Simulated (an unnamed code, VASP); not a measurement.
## Cross-check of SiC (Moissanite 3C) between VASP and the unnamed code

One calculation is typed for both programs; each brings its own data sets and cutoff. How far apart do they land? The cell is a member of a volume series, scaled by 0.985 from a relaxed one, so a pressure remains.

Method: plane waves, with VASP 6.6.1 beside it; single point at LDA, single point at PBE and single point at PBEsol with D3(BJ), in the unnamed code.

## 1. The starting structure

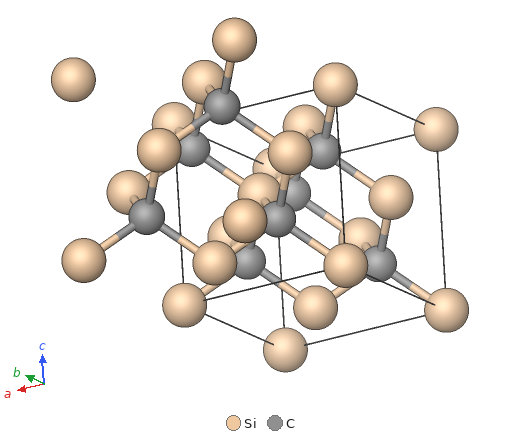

The starting structure, seen from a free direction (silicon light orange, carbon grey). 1×2×1 cells are drawn. This picture shows the conventional cell, with its axes. Bonds to atoms that aren't drawn are left out. Some periodic images of atoms are drawn too.

## 2. The unnamed code: single point, LDA

The unnamed code runs on its default PAW (the set named soft_2) files.

A single point gives forces, pressure and levels at one fixed geometry, so differences don't come from the geometry; what else differs is listed under the comparison.

Contents of input.yaml:

```yaml
crystal:
  lattice:
    - [0.0, 2.15507624, 2.15507624]
    - [2.15507624, 0.0, 2.15507624]
    - [2.15507624, 2.15507624, 0.0]
  atoms:
    - { symbol: Si, position: [0.0, 0.0, 0.0] }
    - { symbol: C, position: [0.75, 0.75, 0.75] }
hamiltonian:
  xc: lda
  pseudopotentials: { kind: paw }
kpoints:
  mp_grid: { grid: [8, 8, 8] }
scf:
  occupations: { method: gaussian, width: 0.03 }
  n_extra_bands: 4
output:
  forces: true
  stress: true
  eigenvalues: true
```

On the command line:

```bash
$ dft run input.yaml --threads 2 --pin off --max-ram 4608MiB --backend cpu --events-out ev --progress --plain --runs-dir out
```

Numbers of over 12 decimals in the logs are rounded to 6 here.

The program printed:

```text
scf.n_extra_bands = 4 over 4 filled bands (N_el = 8.0): the run solves 8 bands
Engine: dft, aarch64-unknown-linux-gnu
Pseudopotentials: kind: paw
Pseudopotential: Si, paw, valence charge 4, recommended cutoff 420 eV (normal), Si.paw
Pseudopotential: C, paw, valence charge 4, recommended cutoff 420 eV (normal), C.paw
Functional definition: SPW92
  exchange = slater_x
  correlation = pw_c
Crystal: 2 atoms, lattice volume = 20.018 Å³
Basis set: ecut = 420 eV, 387 PW (Γ)
Bands: 8, of which v1, the nominal top of the filled ones, is band 4 counted from 1 (3 counted from 0)
Symmetry: 24 space group operations
Space group: F-43m (ITA 216), of the structure as read, at distance tolerance 2.7e-5 Å
k-points: 29 of 512 (time reversal used)
Non-local potential: Si, projectors of the file, l = 0: 2, l = 1: 2, l = 2: 2
Non-local potential: C, projectors of the file, l = 0: 2, l = 1: 2, l = 2: 1
PAW form: soft (Blöchl's): semilocal exchange-correlation on the pseudo side does not see the compensation charge
PAW frozen core: Si, regenerated for the run's functional, and the local potential with it (the file was generated under x = pbe(κ = 0.804, μ = 0.219515), c = pbe(β = 0.066725))
PAW frozen core: C, regenerated for the run's functional, and the local potential with it (the file was generated under x = pbe(κ = 0.804, μ = 0.219515), c = pbe(β = 0.066725))
PAW one-centre angular grid: Si, 110 points (default); XC on 64 Gauss nodes
PAW one-centre angular grid: C, 110 points (default); XC on 64 Gauss nodes
Initial density: superposition of atomic densities (neutral atoms: chi_scale 0, normalization atom), corrected by the library's trained network
Initial wavefunctions: pseudopotential atomic-orbital guess
Functional: x = slater, c = lda
SCF iter   1: F=—  HF=-852.200164 eV  |F-HF|=—  |Δ(HF+E_count)|=         —  Δρ=7.45e-3  dr2=1.07e-2  ethr=1.77e-3  ⟨swp⟩=5.9  Hψ=1922  notcnv=0
preconditioner: auto → none  [insulator: Δε(μ)=1.220 eV  Ē_g=14.191 eV  σ=0.030 eV  W_gap=1.00  n_scr=0 (ndim 8)  ℏωp=23.5 eV  f_vac=0.000  D(μ)=0.00/eV (n_scr^D=0)  ε∞_Penn≈3.7]
SCF iter   2: F=—  HF=-852.197244 eV  |F-HF|=—  |Δ(HF+E_count)|=   2.92e-3  Δρ=3.40e-3  dr2=1.05e-3  ethr=1.34e-4  ⟨swp⟩=2.3  Hψ=602  notcnv=0
SCF iter   3: F=—  HF=-852.196969 eV  |F-HF|=—  |Δ(HF+E_count)|=   2.75e-4  Δρ=1.43e-3  dr2=1.61e-4  ethr=1.31e-5  ⟨swp⟩=2.3  Hψ=361  notcnv=0
SCF iter   4: F=—  HF=-852.196931 eV  |F-HF|=—  |Δ(HF+E_count)|=   3.78e-5  Δρ=3.54e-4  dr2=1.03e-5  ethr=2.01e-6  ⟨swp⟩=1.0  Hψ=232  notcnv=0
SCF iter   5: F=—  HF=-852.196929 eV  |F-HF|=—  |Δ(HF+E_count)|=   2.42e-6  Δρ=3.73e-5  dr2=1.21e-7  ethr=1.29e-7  ⟨swp⟩=1.2  Hψ=248  notcnv=0
SCF iter   6: F=-852.196929 eV  HF=-852.196929 eV  |F-HF|=6.76e-11  |Δ(HF+E_count)|=  8.10e-10  Δρ=1.66e-6  dr2=1.89e-10  ethr=1.25e-9  ⟨swp⟩=4.4  Hψ=857  notcnv=0
SCF 1 converged in 6 iterations: F = -852.196929 eV  dr2 = 1.89e-10
  greatest PAW one-centre occupation: 0.641 electrons in one spin orbital (limit 2), on the C atom at site 1 (counted from 0), in its partial waves of l = 0
SCF converged after 6 iterations
Free energy (F): -852.196929 eV
Harris-Foulkes:  -852.196929 eV  (|F-HF|=6.76e-11)
Internal energy: -852.196929 eV  (E = F + TS)
E sigma→0 (E₀):  -852.196929 eV
Fermi energy:    10.309600 eV
--- Per-component energies (eV) ---
  E_band       = 29.724729
  E_kinetic    = 137.532316
  E_local      = -104.285884  (includes V_loc(G=0)·N_el)
  E_nonlocal   = 54.369137
  E_hartree    = 31.461244
  E_xc         = -105.318037
  E_vxc        = -110.144834  (∫ρ·V_xc dr)
  E_paw        = -578.157684  (= ΣΔE_a)
  E_vpaw       = -10.668539  (= ΣTr[D̂ρ^β])
  E_aug_tail   = 0.000015  (compensation charges beyond the density's cutoff)
  E_ewald      = -287.945199
  E_core_change = 0.147163  (= ΣΔE_core)
  E_smearing   = -0.000000  (= −TS)
  E_closure    = -0.000000  (closes the sum)
  Σ components = -852.196929   (vs F -852.196929, Δ=0.00e0)
--- Forces (eV/Å), atoms counted from 1 ---
  atom   1  Si    -0.00000000     0.00000000    -0.00000000
  atom   2  C      0.00000000     0.00000000     0.00000000
  max |Σ_I F_I| component: 7.40e-17 eV/Å
--- Stress (GPa, compression-positive) ---
        3.088765      -0.000000      -0.000000
       -0.000000       3.088765       0.000000
       -0.000000       0.000000       3.088765
  P = ⅓ Tr σ = 3.0888 GPa (30.888 kbar)
--- Band table (eV; the first three rows and the last of 29) ---
  k-point 0: bands = ["-5.9152", "9.6657", "9.6657", "9.6657", "16.3224", "17.0944", "17.0944", "17.0945"]
  k-point 1: bands = ["-5.6014", "8.1852", "9.4624", "9.4624", "16.4197", "17.4497", "17.4497", "17.7212"]
  k-point 2: bands = ["-4.6815", "5.3355", "9.0529", "9.0529", "15.8931", "17.6762", "17.6762", "19.2046"]
  k-point 28: bands = ["-0.3936", "2.5831", "4.4961", "4.8287", "14.8517", "19.2986", "19.3572", "19.4382"]
```

It took 0.75 s on 2 threads of Arm Neoverse V2, shared host; peak memory 0.21 GiB.

In the SCF lines HF is the Harris–Foulkes energy and dr2 the Hartree energy of the density residual, in eV; the loop may stop once dr2 is under the threshold and the program's other checks hold. Hψ counts applications of the Hamiltonian.

The run ends at a pressure of 3.09 GPa.

## 3. VASP: single point, LDA

The same cell, functional (in two slightly different forms), mesh and smearing now go to VASP, with its own data sets and cutoff.

Lines of VASP's logs that name or quote its potential files are left out.

The input asks for a relaxation, which ended at its first step since no free force or stress exceeded the threshold; so it serves as a single point.

Contents of INCAR:

```
SYSTEM = SiC
PREC = Accurate
ENCUT = 520
EDIFF = 1E-06
NELM = 100
ISMEAR = 0
SIGMA = 0.03
LREAL = .FALSE.
ALGO = Normal
GGA = CA
NBANDS = 10
LORBIT = 11
LWAVE = .FALSE.
LCHARG = .FALSE.
KPAR = 4
IBRION = 2
NSW = 30
ISIF = 4
EDIFFG = -0.01
```

Contents of POSCAR:

```
SiC
1.0
    0.0000000000      2.1550762447      2.1550762447
    2.1550762447      0.0000000000      2.1550762447
    2.1550762447      2.1550762447      0.0000000000
Si C
1 1
Direct
    0.0000000000      0.0000000000      0.0000000000
    0.7500000000      0.7500000000      0.7500000000
```

Contents of KPOINTS:

```
Automatic mesh
0
Gamma
8 8 8
0 0 0
```

The projector-augmented-wave data sets are Si and C (LDA family, release 64).

On the command line:

```bash
$ mpirun -np 4 vasp_std
```

The program printed:

```text
[banner, memory and clock lines left out]
running    4 mpi-ranks, on    1 nodes
 distrk:  each k-point on    1 cores,    4 groups
 distr:  one band on    1 cores,    1 groups

 POSCAR found type information on POSCAR SiC
 POSCAR found :  2 types and       2 ions
 LDA part: xc-table for (Slater(with rela. corr.)+CA(PZ))
 , standard interpolation
 POSCAR, INCAR and KPOINTS ok, starting setup
 FFT: planning ... GRIDC
 FFT: planning ... GRID_SOFT
 FFT: planning ... GRID
 WAVECAR not read
 entering main loop
       N       E                     dE             d eps       ncg     rms          rms(c)
DAV:   1     0.199333322023E+01    0.19933E+01   -0.38399E+03   596   0.666E+02
DAV:   2    -0.181133641325E+02   -0.20107E+02   -0.19202E+02   786   0.114E+02
DAV:   3    -0.187735791267E+02   -0.66021E+00   -0.65946E+00   684   0.172E+01
DAV:   4    -0.187766043203E+02   -0.30252E-02   -0.30246E-02   700   0.149E+00
DAV:   5    -0.187766172315E+02   -0.12911E-04   -0.12911E-04   662   0.873E-02    0.943E+00
DAV:   6    -0.167390822263E+02    0.20375E+01   -0.75811E+00   604   0.133E+01    0.417E+00
DAV:   7    -0.166589824485E+02    0.80100E-01   -0.41128E-01   686   0.399E+00    0.185E+00
DAV:   8    -0.166384379602E+02    0.20544E-01   -0.27520E-02   614   0.108E+00    0.178E-01
DAV:   9    -0.166380831037E+02    0.35486E-03   -0.17691E-03   712   0.248E-01    0.950E-02
DAV:  10    -0.166380959382E+02   -0.12834E-04   -0.10727E-04   612   0.695E-02    0.320E-02
DAV:  11    -0.166380963172E+02   -0.37901E-06   -0.26439E-06   666   0.113E-02
   1 F= -.16638096E+02 E0= -.16638096E+02  d E =-.166381E+02
 curvature:   0.00 expect dE= 0.000E+00 dE for cont linesearch  0.000E+00
 trial: gam= 0.00000 g(F)=  0.244E-47 g(S)=  0.110E-32 ort = 0.000E+00 (trialstep = 0.100E+01)
 search vector abs. value=  0.100E-09
 reached required accuracy - stopping structural energy minimisation
```

OUTCAR, selected parts (step 3):

```text
ion  position               nearest neighbor table
   1  0.000  0.000  0.000-   2 1.87   2 1.87   2 1.87   2 1.87
   2  0.750  0.750  0.750-   1 1.87   1 1.87   1 1.87   1 1.87

  LATTYP: Found a face centered cubic cell.
 ALAT       =     4.3101524894

 Subroutine GETGRP returns: Found 24 space group operations
 (whereof 24 operations were pure point group operations)

The static configuration has the point symmetry T_d .

 Found     29 irreducible k-points:

   k-points           NKPTS =     29   k-points in BZ     NKDIM =     29   number of bands    NBANDS=     10

   dimension x,y,z NGX =    24 NGY =   24 NGZ =   24
   dimension x,y,z NGXF=    48 NGYF=   48 NGZF=   48

   ENCUT  =  520.0 eV  38.22 Ry    6.18 a.u.   5.67  5.67  5.67*2*pi/ulx,y,z

   NELECT =       8.0000    total number of electrons

 k-points in reciprocal lattice and weights: Automatic mesh
   0.00000000  0.00000000  0.00000000       0.002
   0.12500000  0.00000000  0.00000000       0.016
   0.25000000  0.00000000  0.00000000       0.016
   0.37500000  0.00000000  0.00000000       0.016
   0.50000000  0.00000000  0.00000000       0.008
   0.12500000  0.12500000  0.00000000       0.012
   0.25000000  0.12500000  0.00000000       0.047
   0.37500000  0.12500000  0.00000000       0.047
   0.50000000  0.12500000  0.00000000       0.047
[...]
-0.37500000  0.50000000  0.12500000       0.023
  -0.25000000  0.50000000  0.25000000       0.012

 average (electrostatic) potential at core
       1 -81.4699       2 -48.5502

 E-fermi :   8.5840

 k-point     1 :       0.0000    0.0000    0.0000
  band No.  band energies     occupation
      1      -7.1337      2.00000
      2       8.4438      2.00000
      3       8.4438      2.00000
      4       8.4438      2.00000
      5      15.1270      0.00000
      6      15.8653      0.00000
      7      15.8653      0.00000
      8      15.8653      0.00000
      9      23.0958      0.00000
    ...

 k-point     2 :       0.1250    0.0000    0.0000
  band No.  band energies     occupation
      1      -6.8199      2.00000
      2       6.9637      2.00000
      3       8.2405      2.00000
      4       8.2405      2.00000
      5      15.2079      0.00000
      6      16.2213      0.00000
      7      16.2213      0.00000
      8      16.5091      0.00000
      9      21.8251      0.00000
    ...

 k-point     3 :       0.2500    0.0000    0.0000
  band No.  band energies     occupation
      1      -5.8999      2.00000
      2       4.1144      2.00000
      3       7.8316      2.00000
      4       7.8316      2.00000
      5      14.6788      0.00000
      6      16.4471      0.00000
      7      16.4471      0.00000
      8      17.9939      0.00000
      9      21.6608      0.00000
    ...

  Total        0.4383943      0.4383943      0.4383943      0.0000000      0.0000000      0.0000000
  in kB       35.0879164     35.0879164     35.0879164      0.0000000      0.0000000      0.0000000
  external PRESSURE =      35.0879164 kB  Pullay stress =       0.0000000 kB

  energy-cutoff  :      520.00
  volume of cell :       20.02
      direct lattice vectors                 reciprocal lattice vectors
     0.000000000  2.155076245  2.155076245    -0.232010353  0.232010353  0.232010353
     2.155076245  0.000000000  2.155076245     0.232010353 -0.232010353  0.232010353
     2.155076245  2.155076245  0.000000000     0.232010353  0.232010353 -0.232010353

 POSITION                                       TOTAL-FORCE (eV/Angst)
 -----------------------------------------------------------------------------------
      0.00000      0.00000      0.00000        -0.000000     -0.000000     -0.000000
      3.23261      3.23261      3.23261         0.000000      0.000000      0.000000
 -----------------------------------------------------------------------------------
    total drift:                               -0.000000     -0.000000     -0.000000

  FREE ENERGIE OF THE ION-ELECTRON SYSTEM (eV)
  ---------------------------------------------------
  free  energy   TOTEN  =       -16.6380963172 eV

  energy  without entropy=      -16.6380963172  energy(sigma->0) =      -16.63809632

 reached required accuracy - stopping structural energy minimisation

 total charge
# of ion       s       p       d       tot
------------------------------------------
    1        0.716   1.008   0.000   1.724
    2        0.832   1.742   0.000   2.574
--------------------------------------------------
tot          1.548   2.750   0.000   4.298

[... 3 further parts left out ...]
```

## 4. Differences

Known differences besides the PAW data sets themselves: the two LDA forms differ slightly; the cutoff is 420 eV in the unnamed code and 520 eV in VASP; the unnamed code makes its cores anew for this functional, VASP keeps those of its LDA data sets. Total energies have different zeros and are not compared.

The two programs side by side:

```csv
quantity,unnamed code,VASP,difference
pressure (GPa),3.09,3.51,-0.42
gap on the k mesh (eV),1.288,1.275,+0.013
```

The unnamed code's pressure holds a Pulay correction of 0.41 GPa; VASP's holds none.

## 5. VASP: single point, PBE

A single point gives forces, pressure and levels at one fixed geometry, so differences don't come from the geometry; what else differs is listed under the comparison. The cell compared in this pair holds 20.68 Å³, against 20.02 Å³ for the pair before.

The input asks for a relaxation, which ended at its first step since no free force or stress exceeded the threshold; so it serves as a single point.

INCAR, as its differences from that of step 3:

```diff
@@ -9,3 +9,3 @@
 ALGO = Normal
-GGA = CA
+GGA = PE
 NBANDS = 10
```

Contents of POSCAR:

```
SiC
1.0
    0.0000000000      2.1786764709      2.1786764709
    2.1786764709      0.0000000000      2.1786764709
    2.1786764709      2.1786764709      0.0000000000
Si C
1 1
Direct
    0.0000000000      0.0000000000      0.0000000000
    0.7500000000      0.7500000000      0.7500000000
```

KPOINTS is that of step 3.

The projector-augmented-wave data sets are Si and C (PBE family, release 64).

On the command line:

```bash
$ mpirun -np 4 vasp_std
```

The program printed:

```text
[banner, memory and clock lines left out]
running    4 mpi-ranks, on    1 nodes
[...]
LDA part: xc-table for (Slater+PW92), standard interpolation
 POSCAR, INCAR and KPOINTS ok, starting setup
[...]
entering main loop
       N       E                     dE             d eps       ncg     rms          rms(c)
DAV:   1     0.322208796853E+01    0.32221E+01   -0.40177E+03   604   0.675E+02
DAV:   2    -0.163459916300E+02   -0.19568E+02   -0.18611E+02   794   0.112E+02
DAV:   3    -0.169112731365E+02   -0.56528E+00   -0.56435E+00   676   0.165E+01
DAV:   4    -0.169135472201E+02   -0.22741E-02   -0.22739E-02   670   0.131E+00
[...]
DAV:  10    -0.150564747542E+02   -0.10744E-03   -0.20942E-04   632   0.970E-02    0.237E-02
DAV:  11    -0.150564767337E+02   -0.19795E-05   -0.37180E-05   658   0.339E-02    0.583E-03
DAV:  12    -0.150564771358E+02   -0.40210E-06   -0.14342E-06   358   0.825E-03
   1 F= -.15056477E+02 E0= -.15056477E+02  d E =-.150565E+02
[...]
reached required accuracy - stopping structural energy minimisation
```

OUTCAR, selected parts (step 5):

```text
  Total        0.4286333      0.4286333      0.4286333      0.0000000      0.0000000      0.0000000
  in kB       33.2038375     33.2038375     33.2038375      0.0000000      0.0000000      0.0000000
  external PRESSURE =      33.2038375 kB  Pullay stress =       0.0000000 kB

 POSITION                                       TOTAL-FORCE (eV/Angst)
 -----------------------------------------------------------------------------------
      0.00000      0.00000      0.00000         0.000000      0.000000      0.000000
      3.26801      3.26801      3.26801        -0.000000     -0.000000     -0.000000
 -----------------------------------------------------------------------------------
    total drift:                               -0.000000     -0.000000     -0.000000

  FREE ENERGIE OF THE ION-ELECTRON SYSTEM (eV)
  ---------------------------------------------------
  free  energy   TOTEN  =       -15.0564771358 eV

  energy  without entropy=      -15.0564771358  energy(sigma->0) =      -15.05647714

[... 2 parts as in an earlier step ...]

[... 2 further parts left out ...]
[key lines of the parts left out:]
E-fermi :   8.2711
```

## 6. The unnamed code: single point, PBE

The same cell, functional, mesh and smearing now go to the unnamed code, which takes its cutoff from its data sets.

The cell is a member of a volume series, scaled by 0.985 from a relaxed one, so a pressure remains.

input.yaml, the sections that differ from step 2:

```yaml
crystal:
  lattice:
    - [0.0, 2.17867647, 2.17867647]
    - [2.17867647, 0.0, 2.17867647]
    - [2.17867647, 2.17867647, 0.0]
  atoms:
    - { symbol: Si, position: [0.0, 0.0, 0.0] }
    - { symbol: C, position: [0.75, 0.75, 0.75] }
hamiltonian:
  xc: pbe
  pseudopotentials: { kind: paw }
# kpoints, scf, output: as in step 2
```

On the command line:

```bash
$ dft run input.yaml --threads 2 --pin off --max-ram 4608MiB --backend cpu --events-out ev --progress --plain --runs-dir out
```

The program printed:

```text
[...]
Crystal: 2 atoms, lattice volume = 20.683 Å³
Basis set: ecut = 420 eV, 411 PW (Γ), exchange–correlation on 48×48×48 points (8 copies of the dense FFT grid, shifted against one another)
Bands: 8, of which v1, the nominal top of the filled ones, is band 4 counted from 1 (3 counted from 0)
Symmetry: 24 space group operations
[...]
k-points: 29 of 512 (time reversal used)
[...]
Free energy (F): -887.155682 eV
[...]
Internal energy: -887.155682 eV  (E = F + TS)
E sigma→0 (E₀):  -887.155682 eV
Fermi energy:    10.165328 eV
[...]
--- Stress (GPa, compression-positive) ---
        3.370263      -0.000000      -0.000000
       -0.000000       3.370263       0.000000
       -0.000000       0.000000       3.370263
  P = ⅓ Tr σ = 3.3703 GPa (33.703 kbar)
--- Band table (eV; the first three rows and the last of 29) ---
[...]
[key lines of the parts left out:]
SCF converged after 6 iterations
```

Wall time 0.36 s (2 threads); peak memory 0.22 GiB; 0.63 s of CPU time.

The run ends at a pressure of 3.37 GPa.

## 7. Side by side

What differs besides the data sets and the points named for the pairs above, as far as they apply: VASP leaves aspherical gradient terms in its spheres out (LASPH is not set), the unnamed code keeps them. Total energies have different zeros and are not compared.

Both answers:

```
              quantity  unnamed  VASP  difference
        pressure (GPa)    3.37   3.32       +0.05
gap on the k mesh (eV)   1.358  1.356      +0.003
```

The unnamed code's pressure holds a Pulay correction of 0.29 GPa; VASP's holds none.

(Part 1 of 2 ends here.)

[Lines on the potential files, build, host, timing and source positions are cut from VASP's logs without a mark.]

[Logs are printed without paths, hosts, clocks, repeated set-up lines and the standing remarks that a program may print on its own settings, such as how far it seeks lower states.]

[Hosts, paths, dates, database ids (printed as entryN), source tags and the programs' standing remarks are cut or masked in the printed files.]
